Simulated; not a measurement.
**Single-point calculation, with input and output: BaRu2As2**

BaRu2As2 (I4/mmm, 5 atoms in the cell), computed with DFT PBEsol, scalar-relativistic, plane waves, PAW, no spin polarisation.

The structure derives from a Materials Project entry. It belongs to a series of runs on one base structure; here: the database's cell and atoms. Figures and captions count atoms from 1; the log counts them from 0 in places.

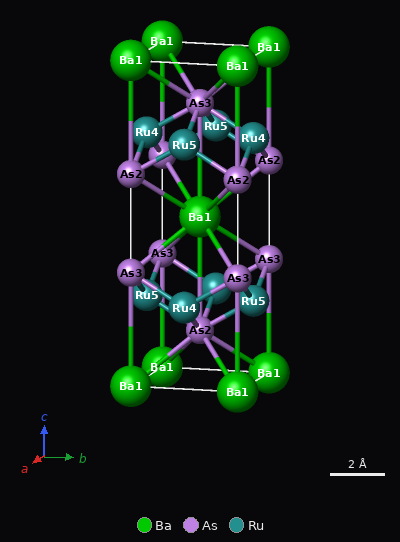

*The structure as given in the input (ball-and-stick view of the cell 2 times as large as that of the calculation, set on its symmetry axes, seen slightly off an axis; atoms are numbered from 1 in the order of the input). An atom can appear more than once, as a periodic image.*

### Input file
```yaml
crystal:
  lattice:
    - [-2.0856048413, 2.0856048413, 6.2124597899]
    - [2.0856048413, -2.0856048413, 6.2124597899]
    - [2.0856048413, 2.0856048413, -6.2124597899]
  atoms:
    - { symbol: Ba, position: [0.0, 0.0, 0.0] }
    - { symbol: As, position: [0.65136726, 0.65136726, 0.0] }
    - { symbol: As, position: [0.34863274, 0.34863274, 0.0] }
    - { symbol: Ru, position: [0.75, 0.25, 0.5] }
    - { symbol: Ru, position: [0.25, 0.75, 0.5] }
basis:
  ecutwfc: 420
kpoints:
  mp_grid: { grid: [12, 12, 12] }
hamiltonian:
  xc: pbesol
scf:
  occupations: { method: gaussian, width: 0.1 }
output:
  forces: true
  stress: true
  eigenvalues: true
  populations: true
  write_density: true
  write_potential: true
  elf: true
  volumetric_format: npy
```

Run on 2 threads of Oxide Virtual Turin-like (Zen 5), 32 GiB of memory available, shared host.

Command:
```bash
dft run input.yaml --threads 2 --pin off --max-ram 5120MiB --backend cpu --events-out ev --progress --plain --runs-dir out
```

### Log
```
Engine: dft, x86_64-unknown-linux-gnu
Pseudopotentials: kind: paw
Pseudopotential: Ba, paw, valence charge 10, recommended cutoff 420 eV (normal), Ba.paw
Pseudopotential: As, paw, valence charge 15, recommended cutoff 420 eV (normal), As.paw
Pseudopotential: Ru, paw, valence charge 16, recommended cutoff 420 eV (normal), Ru.paw
Functional definition: PBEsol
  exchange = pbesol_x
  correlation = pbesol_c
Crystal: 5 atoms, lattice volume = 108.091 Å³
Basis set: ecut = 420 eV, 2097 PW (Γ), exchange–correlation on 96×96×96 points (8 copies of the dense FFT grid, shifted against one another)
Bands: 44, of which v1, the nominal top of the filled ones, is band 36 counted from 1 (35 counted from 0)
Symmetry: 16 space group operations
Space group: I4/mmm (ITA 139), of the structure as read, at distance tolerance 4.8e-5 Å
k-points: 163 of 1728
Non-local potential: Ba, projectors of the file, l = 0: 3, l = 1: 2, l = 2: 2, l = 3: 2
Non-local potential: As, projectors of the file, l = 0: 2, l = 1: 2, l = 2: 3, l = 3: 1
Non-local potential: Ru, projectors of the file, l = 0: 3, l = 1: 2, l = 2: 2, l = 3: 1
PAW form: soft (Blöchl's): semilocal exchange-correlation on the pseudo side does not see the compensation charge
PAW frozen core: Ba, regenerated for the run's functional, and the local potential with it (the file was generated under x = pbe(κ = 0.804, μ = 0.2195149727645171), c = pbe(β = 0.06672455060314922))
PAW frozen core: As, regenerated for the run's functional, and the local potential with it (the file was generated under x = pbe(κ = 0.804, μ = 0.2195149727645171), c = pbe(β = 0.06672455060314922))
PAW frozen core: Ru, regenerated for the run's functional, and the local potential with it (the file was generated under x = pbe(κ = 0.804, μ = 0.2195149727645171), c = pbe(β = 0.06672455060314922))
PAW one-centre angular grid: Ba, 194 points (default); XC on 64 Gauss nodes
PAW one-centre angular grid: As, 590 points (default); XC on 64 Gauss nodes
PAW one-centre angular grid: Ru, 590 points (default); XC on 64 Gauss nodes
Initial density: superposition of atomic densities (neutral atoms: chi_scale 0, normalization atom), corrected by the library's trained network
Initial wavefunctions: pseudopotential atomic-orbital guess
Functional: x = pbesol(κ = 0.804, μ = 0.12345679012345678), c = pbesol(β = 0.046)
SCF iter   1: F=—  HF=-27125.113389 eV  |F-HF|=—  |Δ(HF+E_count)|=         —  Δρ=4.99e-3  dr2=3.20e-2  ethr=1.77e-3  ⟨swp⟩=7.9  Hψ=29901  notcnv=0
preconditioner: auto → Kerker (q_TF=auto, 2.550 Å⁻¹)  [metal: Δε(μ)=0.019 eV  Ē_g=8.356 eV  σ=0.100 eV  W_gap=0.11  n_scr=32 (ndim 8)  ℏωp=20.8 eV  f_vac=0.000  D(μ)=1.56/eV (n_scr^D=10)]
SCF iter   2: F=—  HF=-27125.107700 eV  |F-HF|=—  |Δ(HF+E_count)|=   5.69e-3  Δρ=2.91e-3  dr2=1.19e-2  ethr=4.44e-5  ⟨swp⟩=2.6  Hψ=13841  notcnv=0  defer=1
SCF iter   3: F=—  HF=-27125.104911 eV  |F-HF|=—  |Δ(HF+E_count)|=   2.79e-3  Δρ=1.14e-3  dr2=4.37e-3  ethr=1.66e-5  ⟨swp⟩=2.0  Hψ=9234  notcnv=0  defer=1
SCF iter   4: F=—  HF=-27125.104506 eV  |F-HF|=—  |Δ(HF+E_count)|=   4.04e-4  Δρ=6.69e-4  dr2=2.05e-3  ethr=6.08e-6  ⟨swp⟩=1.0  Hψ=6749  notcnv=0  defer=1
SCF iter   5: F=—  HF=-27125.104193 eV  |F-HF|=—  |Δ(HF+E_count)|=   3.13e-4  Δρ=1.85e-4  dr2=8.01e-5  ethr=2.85e-6  ⟨swp⟩=2.0  Hψ=8544  notcnv=0  defer=1
SCF iter   6: F=—  HF=-27125.104231 eV  |F-HF|=—  |Δ(HF+E_count)|=   3.80e-5  Δρ=1.35e-4  dr2=4.92e-5  ethr=1.11e-7  ⟨swp⟩=2.0  Hψ=12574  notcnv=0  defer=1
SCF iter   7: F=—  HF=-27125.104228 eV  |F-HF|=—  |Δ(HF+E_count)|=   3.34e-6  Δρ=2.09e-5  dr2=1.03e-6  ethr=6.83e-8  ⟨swp⟩=2.0  Hψ=8424  notcnv=0  defer=1
SCF iter   8: F=—  HF=-27125.104228 eV  |F-HF|=—  |Δ(HF+E_count)|=   3.43e-8  Δρ=9.85e-6  dr2=2.85e-7  ethr=1.43e-9  ⟨swp⟩=2.2  Hψ=12253  notcnv=0  defer=1
SCF iter   9: F=-27125.104228 eV  HF=-27125.104228 eV  |F-HF|=2.84e-8  |Δ(HF+E_count)|=   3.34e-8  Δρ=3.28e-6  dr2=3.51e-8  ethr=1.39e-10  ⟨swp⟩=14.0  Hψ=52753  notcnv=0
SCF 1 converged in 9 iterations: F = -27125.104228 eV  dr2 = 3.51e-8
  greatest PAW one-centre occupation: 0.999 electrons in one spin orbital (limit 2), on the As atom at site 2 (counted from 0), in its partial waves of l = 2
SCF converged after 9 iterations
Free energy (F): -27125.104228 eV
Harris-Foulkes:  -27125.104228 eV  (|F-HF|=2.84e-8)
Internal energy: -27125.096346 eV  (E = F + TS)
E sigma→0 (E₀):  -27125.100287 eV
Entropy (-TS):   -0.007882 eV (-1.576 meV/atom)
Fermi energy:    13.526579 eV
--- Per-component energies (eV) ---
  E_band       = -781.274335
  E_kinetic    = 1411.075009
  E_local      = -9303.872333  (includes V_loc(G=0)·N_el)
  E_nonlocal   = -581.570805
  E_hartree    = 4247.014316
  E_xc         = -704.511714
  E_vxc        = -773.372508  (∫ρ·V_xc dr)
  E_paw        = -15530.523076  (= ΣΔE_a)
  E_vpaw       = -27.545521  (= ΣTr[D̂ρ^β])
  E_aug_tail   = -0.000392  (compensation charges beyond the density's cutoff)
  E_ewald      = -6665.298233
  E_core_change = 2.590882  (= ΣΔE_core)
  E_smearing   = -0.007882  (= −TS)
  E_closure    = -0.000000  (closes the sum)
  Σ components = -27125.104228   (vs F -27125.104228, Δ=0.00e0)
--- Forces (eV/Å), atoms counted from 1 ---
  atom   1  Ba     0.00000000     0.00000000     0.00000000
  atom   2  As    -0.00000000     0.00000000    -0.05469906
  atom   3  As     0.00000000    -0.00000000     0.05469906
  atom   4  Ru    -0.00000000    -0.00000000     0.00000000
  atom   5  Ru     0.00000000    -0.00000000    -0.00000000
  max |Σ_I F_I| component: 2.17e-18 eV/Å
--- Stress (GPa, compression-positive) ---
       -3.025750       0.000000       0.000000
        0.000000      -3.025750      -0.000000
        0.000000      -0.000000      -3.041268
  P = ⅓ Tr σ = -3.0309 GPa (-30.309 kbar)
--- Band table (eV; the first three rows and the last of 163) ---
  k-point 0: bands = ["-58.6637", "-58.6252", "-28.9090", "-28.9090", "-28.6942", "-28.6942", "-28.6196", "-28.5706", "-22.0764", "-22.0691", "-22.0691", "-22.0670", "-22.0650", "-22.0650", "-22.0617", "-22.0598", "-22.0596", "-22.0563", "-14.4952", "0.1412", "0.4189", "0.4189", "1.2458", "2.5709", "8.0688", "9.1140", "9.1140", "9.2660", "9.7679", "10.5639", "10.5639", "12.4171", "12.5747", "13.3228", "13.4563", "13.4563", "13.9597", "14.7046", "15.7002", "16.6469", "16.6469", "16.9979", "17.8446", "18.1812"]
  k-point 1: bands = ["-58.6623", "-58.6265", "-28.9109", "-28.8934", "-28.7107", "-28.6928", "-28.6177", "-28.5720", "-22.0763", "-22.0696", "-22.0694", "-22.0671", "-22.0657", "-22.0653", "-22.0616", "-22.0598", "-22.0596", "-22.0563", "-14.4902", "0.1671", "0.3101", "0.3873", "1.4088", "2.5598", "8.2024", "8.9500", "9.1907", "9.2861", "9.8990", "10.3463", "10.6319", "12.3682", "12.6119", "13.1601", "13.2753", "13.2907", "14.0343", "14.7514", "15.5685", "16.3713", "16.7987", "17.0382", "17.9829", "18.2280"]
  k-point 2: bands = ["-58.6588", "-58.6299", "-28.9163", "-28.8507", "-28.7559", "-28.6889", "-28.6125", "-28.5758", "-22.0761", "-22.0710", "-22.0702", "-22.0673", "-22.0673", "-22.0661", "-22.0612", "-22.0596", "-22.0596", "-22.0566", "-14.4769", "0.1298", "0.2348", "0.3024", "1.7380", "2.5365", "8.3276", "8.8674", "9.3996", "9.4052", "9.7770", "10.1893", "10.7250", "12.2397", "12.6143", "12.7964", "12.8837", "12.9213", "14.2067", "14.8530", "14.9925", "16.6543", "16.7988", "17.1366", "17.6177", "18.1542"]
  k-point 162: bands = ["-58.6637", "-58.6252", "-28.9090", "-28.9090", "-28.6942", "-28.6942", "-28.6196", "-28.5706", "-22.0765", "-22.0687", "-22.0687", "-22.0670", "-22.0654", "-22.0654", "-22.0617", "-22.0599", "-22.0584", "-22.0575", "-14.4942", "-0.1287", "0.4230", "0.4230", "1.9972", "2.1345", "8.1252", "8.9729", "8.9729", "9.0893", "9.7709", "10.6248", "10.6248", "11.9557", "13.3077", "13.3364", "13.8265", "13.8265", "14.0330", "14.7046", "15.1112", "16.7814", "16.7814", "17.3982", "18.0465", "18.0859"]
--- Löwdin populations: 5 sites ---
  site symbol       q [e]
     0     Ba      8.3461
     1     As     15.3814
     2     As     15.3814
     3     Ru     16.0910
     4     Ru     16.0910
  spilling = 0.009849 (of n_electrons = 72.000000)
```

### File populations.tsv
```
# site	symbol	l	j	q
# orbitals = lowdin
# n_electrons = 72.000000
# spilling = 0.009849
0	Ba	0_5S	-	1.957948
0	Ba	0_6S	-	0.424222
0	Ba	1_5P	-	5.963920
1	As	0_4S	-	1.655557
1	As	1_4P	-	3.727331
1	As	2_3D	-	9.998482
2	As	0_4S	-	1.655557
2	As	1_4P	-	3.727331
2	As	2_3D	-	9.998482
3	Ru	0_4S	-	1.961629
3	Ru	0_5S	-	0.552910
3	Ru	1_4P	-	5.989828
3	Ru	2_4D	-	7.586663
4	Ru	0_4S	-	1.961629
4	Ru	0_5S	-	0.552910
4	Ru	1_4P	-	5.989828
4	Ru	2_4D	-	7.586663
```

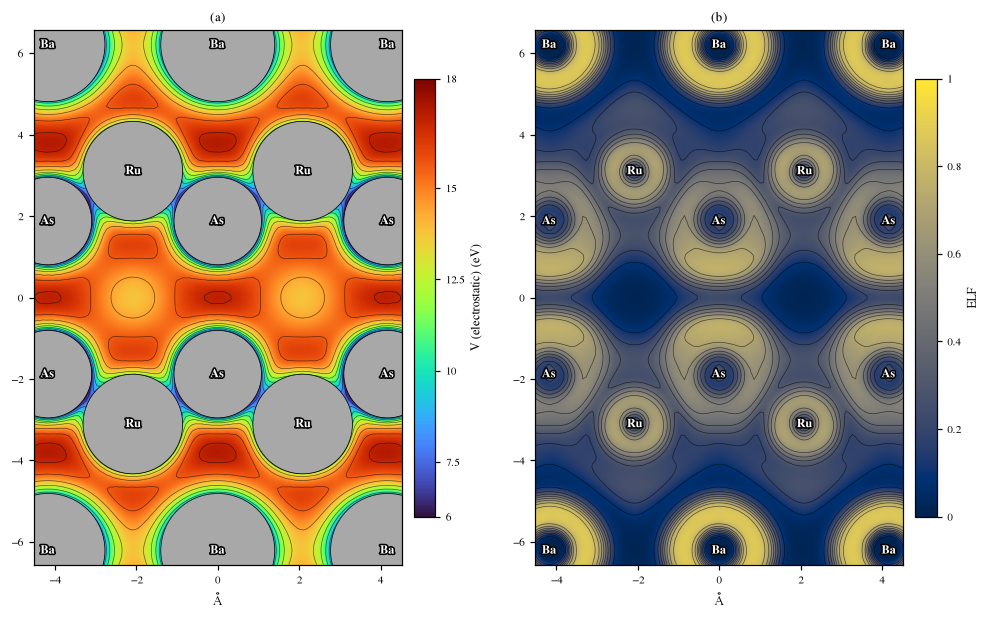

*(a) electrostatic potential energy of an electron; (b) ELF on the (010) plane of the conventional cell. Grey discs, where drawn, cover atomic cores.*

Atoms in the plane: Ba, As and Ru. As–Ru (2.42 Å): the ELF is about 0.40 at the midpoint. The strong features right at Ba and Ru lie inside the PAW spheres (semicore, d or f shells) and say nothing about bonding. Outside the cores the potential energy rises away from the atoms and is highest about 1.9 Å from the nearest atoms; outside the discs it spans about 11 eV, and its zero is arbitrary. The fields are those of the smooth PAW valence density.

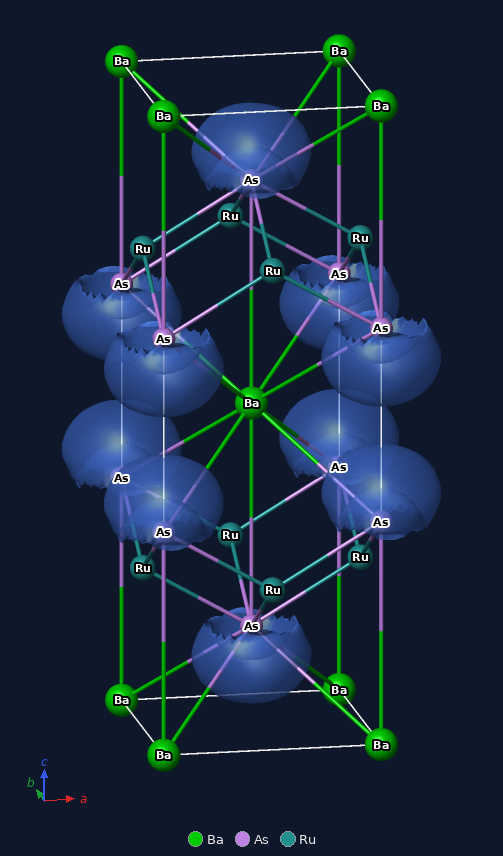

*Isosurface of the ELF at 0.6 (blue), seen slightly off an axis. Core shells and regions of very low density are left out. Sticks mark near contacts. The outline is the cell set on symmetry axes.*

Values along the shortest contacts: As–Ru (2.42 Å): the ELF is about 0.40 at the midpoint. Ba–As (3.50 Å): the ELF peaks at about 0.65 in the valence shell of As, 0.9 Å from its nucleus, and drops to about 0.10 between the two atoms; a polar contact without a shared pair, in a metal.

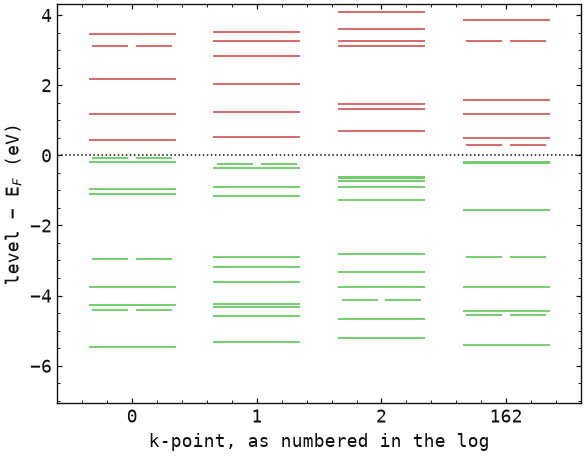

*Kohn–Sham levels near the Fermi level (dotted) at the few k-points that the log prints; levels within 0.02 eV of each other stand side by side.*

The system is metallic on the full mesh.

### Key numbers

```json
{"quantity": "outcome", "value": "converged"}
{"quantity": "space group (tolerance 0.01 Å)", "value": "I4/mmm (139)"}
{"quantity": "electrons treated", "value": "72"}
{"quantity": "free energy", "value": "−27125.1042 eV"}
{"quantity": "Fermi energy", "value": "13.527 eV"}
{"quantity": "gap on the k-point mesh", "value": "none (metallic)"}
{"quantity": "pressure", "value": "−3.03 GPa"}
{"quantity": "largest force (length of the vector)", "value": "0.055 eV/Å"}
{"quantity": "wall time", "value": "22 s (CPU time 42 s)"}
{"quantity": "peak memory", "value": "0.87 GiB"}
```
